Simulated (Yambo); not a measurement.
System: zincblende GaN, space group F-43m (No. 216), 2 atoms in the primitive cell; cubic a = 4.507 Å. Starting point: PBE, PseudoDojo 0.5 SR PBE standard, no spin polarisation, no spin-orbit coupling, 4×4×4 k mesh, 1143 eV cutoff, fixed occupations (Yambo). Many-body step: G0W0 with frequency dependence of W plasmon pole, bands in the response 89, bands in the self-energy 89, cutoff of the response matrix 8 Ry and cutoff of exchange and Vxc 84 Ry.

In PBE the smallest gap over these k points is 1.76 eV, with direct gaps of 1.76 eV at Γ, 5.64 eV at L and 6.07 eV at X.

**What does G0W0 give?**

Over the k points that were corrected, the smallest gap goes from 1.76 eV in PBE (direct at Γ) to 2.12 eV in G0W0 (direct at Γ), a change of +0.36 eV (+21 %). Counted from the valence top, the lowest empty level moves by +0.36 eV at Γ, +0.35 eV at L and +0.44 eV at X; over the 8 points that were corrected the shifts run from +0.35 to +0.92 eV: a spread of 0.57 eV on a mean of 0.54 eV, so one scissor shift doesn't describe them. The top filled level also moves against the valence top, by −0.74 eV at W. The quasiparticle weight (renormalisation factor) lies between 0.77 and 0.84 for the top filled and first empty levels.

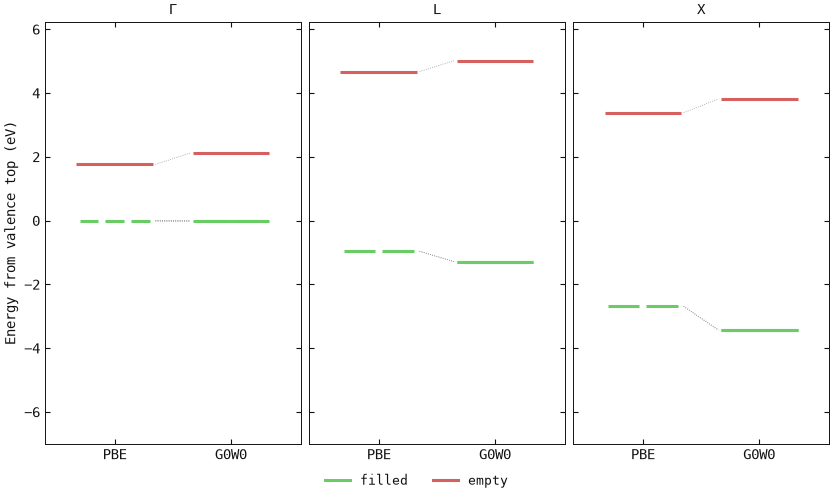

Levels at Γ, L and X in PBE and in G0W0, each set counted from its own valence top.

```
k point  PBE direct gap (eV)  G0W0 direct gap (eV)
      Γ                 1.76                  2.12
      L                 5.64                  6.30
      X                 6.07                  7.24
```

The k mesh is coarse (spacing up to 0.60 Å⁻¹), so the values aren't converged. The potentials hold a filled d shell without the s and p states of that shell, which can shift GW and Hartree-Fock gaps by tenths of an eV. The screening block or the number of bands is too small for a converged GW gap. The usual form of GaN is wurtzite. Bands, cutoffs and mesh are finite, so these values aren't at the basis limit.

The Yambo run behind this (2 atoms in its input) needed 2.1 min of wall time on one thread of Arm Neoverse V1. The host was shared with other jobs. The ground-state run before it isn't counted.
